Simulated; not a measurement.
**Magnetic state of GdOF from several starts**

Wanted: the moments of GdOF and the energy of each order that was tried.

Method: PBEsol with U = 6 eV on Gd f; plane-wave spin-polarised DFT, collinear, default PAW files, self-consistent single point.

**1. The structure**

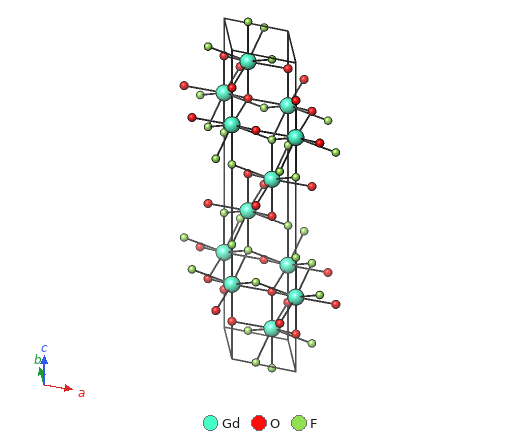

Start, viewed from a free direction; gadolinium teal, oxygen red, fluorine green. This picture shows the conventional cell, with its axes. Some periodic images of atoms are drawn too.

**2. Start 1: ferro ++**

A self-consistent run from these starting moments shows which magnetic state they lead to.

All moments start parallel, the simplest order.

Input file input.yaml:

```yaml
crystal:
  lattice:
    - [1.9303705887, 1.114499979, 6.41973403]
    - [-1.9303705887, 1.114499979, 6.41973403]
    - [0.0, -2.228999958, 6.41973403]
  atoms:
    - { symbol: Gd, position: [0.24153413, 0.24153413, 0.24153413], spin: 7.0 }
    - { symbol: Gd, position: [0.75846587, 0.75846587, 0.75846587], spin: 7.0 }
    - { symbol: O, position: [0.12183246, 0.12183246, 0.12183246] }
    - { symbol: O, position: [0.87816754, 0.87816754, 0.87816754] }
    - { symbol: F, position: [0.36995057, 0.36995057, 0.36995057] }
    - { symbol: F, position: [0.63004943, 0.63004943, 0.63004943] }
magnetization:
  spin_polarized: true
kpoints:
  mp_grid: { grid: [8, 8, 8] }
hamiltonian:
  xc: pbesol
  hubbard:
    sites: [{ species: Gd, l: f, u_eff: 6.0 }]
    projectors: ortho-atomic
scf:
  occupations: { method: fermi_dirac, width: 0.1 }
  lower_state_search: "off"
checkpoint:
  write: ground.run
  compress: false
  write_wavefunctions: false
  write_every: 100000
```

Command:

```
$ dft run input.yaml --threads 4 --pin off --max-ram 8192MiB --backend cpu --events-out ev --progress --plain --runs-dir out
```

Numbers of over 12 decimals in the logs are rounded to 6 here.

Output:

```text
basis.fft_grid_basis auto: the FFT boxes are laid along the combinations [[1, 0, -1], [0, 1, -1], [0, 0, 1]] of the cell's own vectors, 3.861, 3.861 and 6.796 Å long. The dense box has 27×27×48 points. Along the cell's own vectors, as sized, it would have 48×48×48, 3.16 times as many. Of the 12 symmetry operations that the crystal satisfies within crystal.symmetry.tolerance (time reversal apart; of a slab, those that [...]
Engine: dft, x86_64-unknown-linux-gnu
Pseudopotentials: kind: paw
Pseudopotential: Gd, paw, valence charge 18, recommended cutoff 420 eV (normal), Gd.paw
Pseudopotential: O, paw, valence charge 6, recommended cutoff 420 eV (normal), O.paw
Pseudopotential: F, paw, valence charge 7, recommended cutoff 420 eV (normal), F.paw
Functional definition: PBEsol
  exchange = pbesol_x
  correlation = pbesol_c
Crystal: 6 atoms, lattice volume = 82.868 Å³
Basis set: ecut = 420 eV, 1653 PW (Γ), FFT grids on a1−a3, a2−a3, a3
Bands: 46, of which v1, the nominal top of the filled ones, is band 31 counted from 1 (30 counted from 0)
Symmetry: 12 space group operations
Space group: R-3m (ITA 166), of the structure as read, at distance tolerance 4.4e-5 Å
Magnetic group: BNS 166.97 (UNI 1327), of the structure as read, at distance tolerance 4.4e-5 Å
k-points: 65 of 512
Non-local potential: Gd, projectors of the file, l = 0: 3, l = 1: 2, l = 2: 2, l = 3: 3
Non-local potential: O, projectors of the file, l = 0: 2, l = 1: 2, l = 2: 1
Non-local potential: F, projectors of the file, l = 0: 2, l = 1: 2, l = 2: 1
PAW form: soft (Blöchl's): semilocal exchange-correlation on the pseudo side does not see the compensation charge
PAW frozen core: Gd, regenerated for the run's functional, and the local potential with it (the file was generated under x = pbe(κ = 0.804, μ = 0.219515), c = pbe(β = 0.066725))
PAW frozen core: O, regenerated for the run's functional, and the local potential with it (the file was generated under x = pbe(κ = 0.804, μ = 0.219515), c = pbe(β = 0.066725))
PAW frozen core: F, regenerated for the run's functional, and the local potential with it (the file was generated under x = pbe(κ = 0.804, μ = 0.219515), c = pbe(β = 0.066725))
PAW one-centre angular grid: Gd, 590 points (default); XC on 64 Gauss nodes
PAW one-centre angular grid: O, 110 points (default); XC on 64 Gauss nodes
PAW one-centre angular grid: F, 110 points (default); XC on 64 Gauss nodes
Initial density: superposition of atomic densities (chi_scale 0.1, normalization cell, long waves kept (reshape's long-wave potential 0.38 eV rms))
Starting moments: Σ|m| = 14 μB on 2 of 6 sites
Initial wavefunctions: pseudopotential atomic-orbital guess
Functional: x = pbesol(κ = 0.804, μ = 0.123457), c = pbesol(β = 0.046)
SCF iter   1: F=—  HF=-21209.779782 eV  |F-HF|=—  |Δ(HF+E_count)|=         —  Δρ=5.03e-1 (↑3.70e-1 ↓5.03e-1)  dr2=8.27e2  dr2_m=1.00e1  M=6.620 μB ∫|m|=6.843 μB  β_m=0.30  ethr=3.10e-3  ⟨swp⟩=5.1  Hψ=20627  notcnv=0
preconditioner: auto → Kerker (q_TF=auto, 2.600 Å⁻¹)  [metal: Δε(μ)=0.001 eV  Ē_g=13.549 eV  σ=0.100 eV  W_gap=0.00  n_scr=28 (ndim 8)  ℏωp=31.1 eV  f_vac=0.003  D(μ)=29.21/eV (n_scr^D=694)]
spin=Collinear: Kerker preconditioning applied to the charge; magnetization (m = ρ↑ − ρ↓) channel mixes plain (no charge-response kernel on spin).
SCF iter   2: F=—  HF=-21225.063213 eV  |F-HF|=—  |Δ(HF+E_count)|=    1.53e1  Δρ=3.60e-1 (↑1.34e-1 ↓3.60e-1)  dr2=1.48e2  dr2_m=1.46e1  M=12.003 μB ∫|m|=12.243 μB  β_m=1.00  ethr=3.10e-3  ⟨swp⟩=10.2  Hψ=28078  notcnv=0  defer=520
SCF iter   3: F=—  HF=-21186.130240 eV  |F-HF|=—  |Δ(HF+E_count)|=    3.89e1  Δρ=1.80e-1 (↑9.78e-2 ↓1.80e-1)  dr2=1.37e1  dr2_m=1.18e1  M=14.000 μB ∫|m|=14.244 μB  β_m=1.00  ethr=3.10e-3  ⟨swp⟩=7.4  Hψ=25209  notcnv=0  defer=325
SCF iter   4: F=—  HF=-21181.358325 eV  |F-HF|=—  |Δ(HF+E_count)|=    4.77e0  Δρ=4.78e-2 (↑3.06e-2 ↓4.78e-2)  dr2=5.17e0  dr2_m=1.31e-1  M=14.000 μB ∫|m|=14.222 μB  β_m=1.00  ethr=3.10e-3  ⟨swp⟩=4.3  Hψ=16021  notcnv=0  defer=525
SCF iter   5: F=—  HF=-21186.349970 eV  |F-HF|=—  |Δ(HF+E_count)|=    4.99e0  Δρ=2.51e-2 (↑2.45e-2 ↓2.51e-2)  dr2=2.61e0  dr2_m=1.47e-2  M=14.000 μB ∫|m|=14.166 μB  β_m=0.30  ethr=3.10e-3  ⟨swp⟩=4.2  Hψ=15882  notcnv=0  defer=611
Mixer restart at iter 5: flushing history
spin-set hold released at iteration 5 (site moments contracting): the magnetisation degrees of freedom join the quasi-Newton model from the next iteration; the mixer history was flushed
SCF iter   6: F=—  HF=-21188.372806 eV  |F-HF|=—  |Δ(HF+E_count)|=    2.02e0  Δρ=1.28e-2 (↑1.20e-2 ↓1.28e-2)  dr2=1.43e0  dr2_m=1.12e-3  M=14.000 μB ∫|m|=14.169 μB  β_m=0.59  ethr=3.10e-3  ⟨swp⟩=3.6  Hψ=12139  notcnv=0  defer=611
SCF iter   7: F=—  HF=-21190.527866 eV  |F-HF|=—  |Δ(HF+E_count)|=    2.16e0  Δρ=7.09e-3 (↑6.83e-3 ↓7.09e-3)  dr2=5.93e-1  dr2_m=1.07e-3  M=14.000 μB ∫|m|=14.171 μB  β_m=0.58  ethr=2.31e-3  ⟨swp⟩=3.8  Hψ=14490  notcnv=0  defer=439
SCF iter   8: F=—  HF=-21190.466385 eV  |F-HF|=—  |Δ(HF+E_count)|=   6.15e-2  Δρ=4.23e-3 (↑4.23e-3 ↓4.00e-3)  dr2=3.49e-1  dr2_m=1.03e-3  M=14.000 μB ∫|m|=14.171 μB  β_m=0.79  ethr=9.57e-4  ⟨swp⟩=3.7  Hψ=10085  notcnv=0  defer=440
SCF iter   9: F=—  HF=-21190.379331 eV  |F-HF|=—  |Δ(HF+E_count)|=   8.71e-2  Δρ=3.49e-3 (↑3.49e-3 ↓2.73e-3)  dr2=4.85e-2  dr2_m=9.14e-4  M=14.000 μB ∫|m|=14.179 μB  β_m=0.76  ethr=5.62e-4  ⟨swp⟩=4.0  Hψ=10425  notcnv=0  defer=424
SCF iter  10: F=—  HF=-21190.367490 eV  |F-HF|=—  |Δ(HF+E_count)|=   1.18e-2  Δρ=1.43e-3 (↑1.41e-3 ↓1.43e-3)  dr2=9.17e-3  dr2_m=2.06e-4  M=14.000 μB ∫|m|=14.181 μB  β_m=0.78  ethr=7.82e-5  ⟨swp⟩=2.5  Hψ=11106  notcnv=0  defer=426
SCF iter  11: F=—  HF=-21190.367527 eV  |F-HF|=—  |Δ(HF+E_count)|=   3.68e-5  Δρ=5.56e-4 (↑5.56e-4 ↓5.29e-4)  dr2=1.91e-3  dr2_m=1.18e-5  M=14.000 μB ∫|m|=14.182 μB  β_m=0.89  ethr=1.48e-5  ⟨swp⟩=2.3  Hψ=9179  notcnv=0  defer=423
SCF iter  12: F=—  HF=-21190.368804 eV  |F-HF|=—  |Δ(HF+E_count)|=   1.28e-3  Δρ=2.50e-4 (↑2.50e-4 ↓2.42e-4)  dr2=3.40e-4  dr2_m=3.29e-7  M=14.000 μB ∫|m|=14.182 μB  β_m=0.95  ethr=3.08e-6  ⟨swp⟩=2.0  Hψ=9621  notcnv=0  defer=423
SCF iter  13: F=—  HF=-21190.369156 eV  |F-HF|=—  |Δ(HF+E_count)|=   3.52e-4  Δρ=2.04e-4 (↑2.04e-4 ↓1.98e-4)  dr2=1.19e-4  dr2_m=7.57e-7  M=14.000 μB ∫|m|=14.182 μB  β_m=0.81  ethr=5.49e-7  ⟨swp⟩=2.3  Hψ=8988  notcnv=0  defer=423
SCF iter  14: F=—  HF=-21190.369146 eV  |F-HF|=—  |Δ(HF+E_count)|=   9.52e-6  Δρ=6.42e-5 (↑6.42e-5 ↓5.97e-5)  dr2=1.79e-5  dr2_m=7.12e-8  M=14.000 μB ∫|m|=14.182 μB  β_m=0.90  ethr=1.91e-7  ⟨swp⟩=2.2  Hψ=8864  notcnv=0  defer=423
SCF iter  15: F=—  HF=-21190.369154 eV  |F-HF|=—  |Δ(HF+E_count)|=   7.96e-6  Δρ=1.74e-5 (↑1.74e-5 ↓1.39e-5)  dr2=7.39e-7  dr2_m=7.71e-8  M=14.000 μB ∫|m|=14.182 μB  β_m=0.94  ethr=2.88e-8  ⟨swp⟩=2.0  Hψ=9850  notcnv=0  defer=423
SCF iter  16: F=—  HF=-21190.369155 eV  |F-HF|=—  |Δ(HF+E_count)|=   3.44e-7  Δρ=9.22e-6 (↑9.22e-6 ↓8.26e-6)  dr2=1.85e-7  dr2_m=2.74e-9  M=14.000 μB ∫|m|=14.182 μB  β_m=0.84  ethr=1.19e-9  ⟨swp⟩=2.0  Hψ=9213  notcnv=0  defer=423
SCF iter  17: F=-21190.369155 eV  HF=-21190.369154 eV  |F-HF|=5.36e-8  |Δ(HF+E_count)|=   7.45e-8  Δρ=3.31e-6 (↑3.31e-6 ↓3.30e-6)  dr2=4.31e-8  dr2_m=3.26e-11  M=14.000 μB ∫|m|=14.182 μB  ethr=1.61e-10  ⟨swp⟩=11.3  Hψ=29547  notcnv=0
SCF 1 converged in 17 iterations: F = -21190.369155 eV  dr2 = 4.31e-8
  greatest PAW one-centre occupation: 0.999 electrons in one spin orbital (limit 2), on the Gd atom at site 1 (counted from 0), in its partial waves of l = 0
SCF converged after 17 iterations
Magnetization: 14.0000 μB (38.0000 up, 24.0000 down)
Absolute magnetization: 14.1820 μB (∫|ρ↑−ρ↓|, with the PAW one-centre terms)
Spin contamination: 0.0137 ħ² per cell (⟨S²⟩ above its minimum at these occupations)
Per-site moments (μB) at R_I (Å): [(6.856808, 0.949916), (6.856808, 0.949916), (-0.034785, 0.949916), (-0.034785, 0.949916), (-0.00245593, 1.018625), (-0.00245593, 1.018625)]
Free energy (F): -21190.369155 eV
Harris-Foulkes:  -21190.369154 eV  (|F-HF|=5.36e-8)
Internal energy: -21190.369155 eV  (E = F + TS)
E sigma→0 (E₀):  -21190.369155 eV
Fermi energy:    12.274638 eV
--- Per-component energies (eV) ---
  E_band       = -51.808338
  E_kinetic    = 1574.095811
  E_local      = -5495.021026  (includes V_loc(G=0)·N_el)
  E_nonlocal   = 822.329408
  E_hartree    = 2200.315334
  E_xc         = -771.121379
  E_vxc        = -900.929838  (∫ρ·V_xc dr)
  E_hubbard    = 0.413318  (on-site DFT+U / exact-exchange correction)
  E_vhub       = -41.501704  (the Hubbard potential's part of the band-sum identity)
  E_paw        = -13383.273066  (= ΣΔE_a)
  E_vpaw       = -411.426408  (= ΣTr[D̂ρ^β])
  E_aug_tail   = 0.008932  (compensation charges beyond the density's cutoff)
  E_ewald      = -6139.594290
  E_core_change = 1.477803  (= ΣΔE_core)
  E_smearing   = -0.000000  (= −TS)
  E_closure    = 0.000000  (closes the sum)
  Σ components = -21190.369155   (vs F -21190.369155, Δ=0.00e0)
Occupation matrices written to <dir>
```

Run time: 11 s. Hardware: 4 threads of Intel Xeon Platinum 8488C (Sapphire Rapids), shared host; peak memory 0.78 GiB; 35 s of CPU time.

Site moment by atom:

```csv
atom,site moment (μB)
Gd1,6.86
Gd2,6.86
O3,-0.03
O4,-0.03
F5,0.00
F6,0.00
```

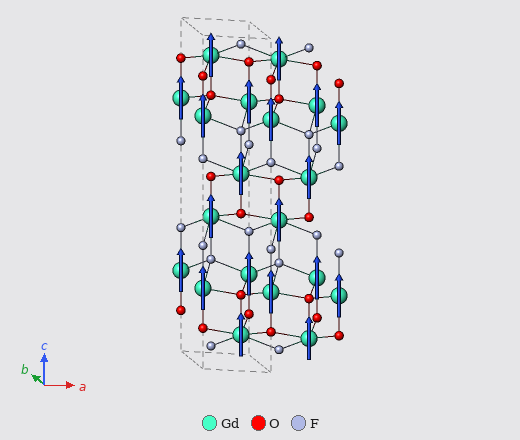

Site moment as arrows, the longest 6.86 μB. Up and down stand for the sign. Arrows give size and sign along the axis of quantisation, drawn up and down the page. 2×1×1 conventional cells are drawn. Some periodic images of atoms are drawn too.

The run ends ferromagnetic, with moments up to 6.86 μB.

**3. Order 2, typed as antiferro +−**

Now an order with opposed moments, at the same cutoff and smearing.

Changes to input.yaml since step 2:

```diff
@@ -7,3 +7,3 @@
     - { symbol: Gd, position: [0.24153413, 0.24153413, 0.24153413], spin: 7.0 }
-    - { symbol: Gd, position: [0.75846587, 0.75846587, 0.75846587], spin: 7.0 }
+    - { symbol: Gd, position: [0.75846587, 0.75846587, 0.75846587], spin: -7.0 }
     - { symbol: O, position: [0.12183246, 0.12183246, 0.12183246] }
```

Output:

```text
[...]
Crystal: 6 atoms, lattice volume = 82.868 Å³
Basis set: ecut = 420 eV, 1653 PW (Γ), FFT grids on a1−a3, a2−a3, a3
Bands: 46, of which v1, the nominal top of the filled ones, is band 31 counted from 1 (30 counted from 0)
Symmetry: 6 space group operations
[...]
k-points: 65 of 512 (time reversal used)
[...]
Starting moments: Σ|m| = 14 μB on 2 of 6 sites
Starting magnetic order: antiferromagnet; an inversion exchanges its spin sublattices: spin-degenerate at every k-point
[...]
SCF iter   1: F=—  HF=-21209.906543 eV  |F-HF|=—  |Δ(HF+E_count)|=         —  Δρ=4.47e-1 (↑4.47e-1 ↓4.47e-1)  dr2=8.44e2  dr2_m=1.04e1  M=0.000 μB ∫|m|=5.844 μB  β_m=0.30  ethr=3.10e-3  ⟨swp⟩=5.0  Hψ=21521  notcnv=0  defer=5
[...]
SCF iter  19: F=-21190.371452 eV  HF=-21190.371452 eV  |F-HF|=6.53e-8  |Δ(HF+E_count)|=   2.67e-8  Δρ=4.23e-6 (↑4.22e-6 ↓4.23e-6)  dr2=6.94e-8  dr2_m=5.82e-11  M=0.000 μB ∫|m|=14.149 μB  ethr=2.24e-11  ⟨swp⟩=1.2  Hψ=16973  notcnv=0
SCF 1 converged in 19 iterations: F = -21190.371452 eV  dr2 = 6.94e-8
[...]
SCF converged after 19 iterations
an eigenvalue changed by more than its tolerance at an iteration that met the thresholds in force, so the SCF went on 2 times, its first undamped step at iteration 18: the last check found none over its tolerance
Magnetization: 0.0000 μB (31.0000 up, 31.0000 down)
Absolute magnetization: 14.1499 μB (∫|ρ↑−ρ↓|, with the PAW one-centre terms)
[...]
Per-site moments (μB) at R_I (Å): [(6.857450, 0.949916), (-6.857450, 0.949916), (0.018220, 0.949916), (-0.018220, 0.949916), (0.000223962, 1.018625), (-0.000223988, 1.018625)]
Free energy (F): -21190.371452 eV
[...]
Internal energy: -21190.371452 eV  (E = F + TS)
E sigma→0 (E₀):  -21190.371452 eV
Fermi energy:    12.306308 eV
[...]
Occupation matrices written to <dir>
```

It took 17 s on 4 threads; peak memory 0.77 GiB; 67 s of CPU time.

Site moment by atom:

```csv
atom,site moment (μB)
Gd1,6.86
Gd2,-6.86
O3,0.02
O4,-0.02
F5,0.00
F6,0.00
```

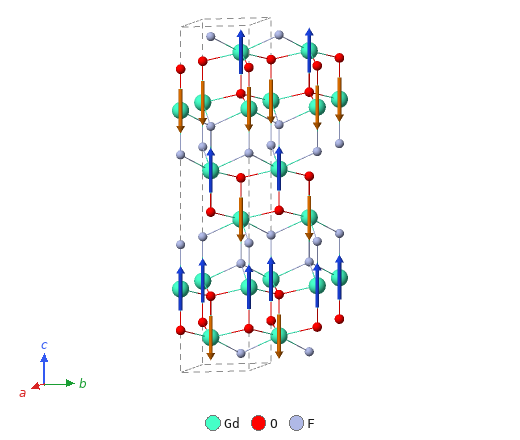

Site moment as arrows, the longest 6.86 μB. Up and down stand for the sign. Arrows give size and sign along the axis of quantisation, drawn up and down the page. The two directions have two colours. 1×2×1 conventional cells are drawn. Some periodic images of atoms are drawn too.

The run ends antiferromagnetic, with moments up to 6.86 μB, 0.383 meV an atom below the first run in free energy.

**4. Run 3 (antiferro q=(1/2,1/2,1/2) +−−+)**

Wavevectors q are in fractions of the reciprocal vectors of the first cell as typed.

The cell is doubled to 12 atoms to hold this order.

input.yaml, the sections that differ from step 3:

```yaml
crystal:
  lattice:
    - [3.8607411774, 2.228999958, 12.83946806]
    - [0.0, 2.228999958, 12.83946806]
    - [1.9303705887, -1.114499979, 12.83946806]
  atoms:
    - { symbol: Gd, position: [0.879232935, 0.24153413, 0.24153413], spin: 7.0 }
    - { symbol: Gd, position: [0.379232935, 0.24153413, 0.24153413], spin: -7.0 }
    - { symbol: Gd, position: [0.620767065, 0.75846587, 0.75846587], spin: -7.0 }
    - { symbol: Gd, position: [0.120767065, 0.75846587, 0.75846587], spin: 7.0 }
    - { symbol: O, position: [0.93908377, 0.12183246, 0.12183246] }
    - { symbol: O, position: [0.43908377, 0.12183246, 0.12183246] }
    - { symbol: O, position: [0.56091623, 0.87816754, 0.87816754] }
    - { symbol: O, position: [0.06091623, 0.87816754, 0.87816754] }
    - { symbol: F, position: [0.815024715, 0.36995057, 0.36995057] }
    - { symbol: F, position: [0.315024715, 0.36995057, 0.36995057] }
    - { symbol: F, position: [0.684975285, 0.63004943, 0.63004943] }
    - { symbol: F, position: [0.184975285, 0.63004943, 0.63004943] }
kpoints:
  mp_grid: { grid: [4, 8, 8] }
# magnetization, hamiltonian, scf, checkpoint: as in step 3
```

Output:

```text
[...]
Crystal: 12 atoms, lattice volume = 165.737 Å³
Basis set: ecut = 420 eV, 3277 PW (Γ)
Bands: 92, of which v1, the nominal top of the filled ones, is band 62 counted from 1 (61 counted from 0)
Symmetry: 12 space group operations
[...]
k-points: 35 of 256
[...]
Starting moments: Σ|m| = 28 μB on 4 of 12 sites
[...]
Free energy (F): -42380.743611 eV
[...]
Internal energy: -42380.743611 eV  (E = F + TS)
E sigma→0 (E₀):  -42380.743611 eV
Fermi energy:    12.306103 eV
[...]
Occupation matrices written to <dir>
[key lines of the parts left out:]
SCF converged after 20 iterations
Magnetization: 0.0000 μB (62.0000 up, 62.0000 down)
```

The job ended after 17 s (4 threads; peak memory 1.9 GiB).

Site moment by atom:

```csv
atom,site moment (μB)
Gd1,6.86
Gd2,-6.86
Gd3,-6.86
Gd4,6.86
O5,0.02
O6,-0.02
O7,-0.02
O8,0.02
F9,0.00
F10,0.00
F11,0.00
F12,0.00
```

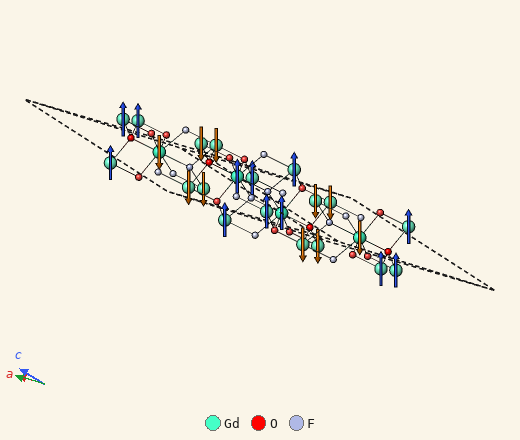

Site moment as arrows, the longest 6.86 μB. Up and down stand for the sign. Arrows give size and sign along the axis of quantisation, drawn up and down the page. The two directions have two colours. Some periodic images of atoms are drawn too.

The run ends antiferromagnetic, with moments up to 6.86 μB, 0.442 meV an atom below the first run in free energy.

(Part 1 of 2 ends here.)

[Logs and program files are shortened in this print: banners, set-up blocks, solver, clock and traceback lines can be left out without a mark of their own.]

[Logs are printed without paths, hosts, clocks, repeated set-up lines and the standing remarks that a program may print on its own settings, such as how far it seeks lower states.]

[Hosts, paths, dates, database ids (printed as entryN), source tags and the programs' standing remarks are cut or masked in the printed files.]

[Where a cell is said to come from a database of computed structures, the database is the Materials Project.]
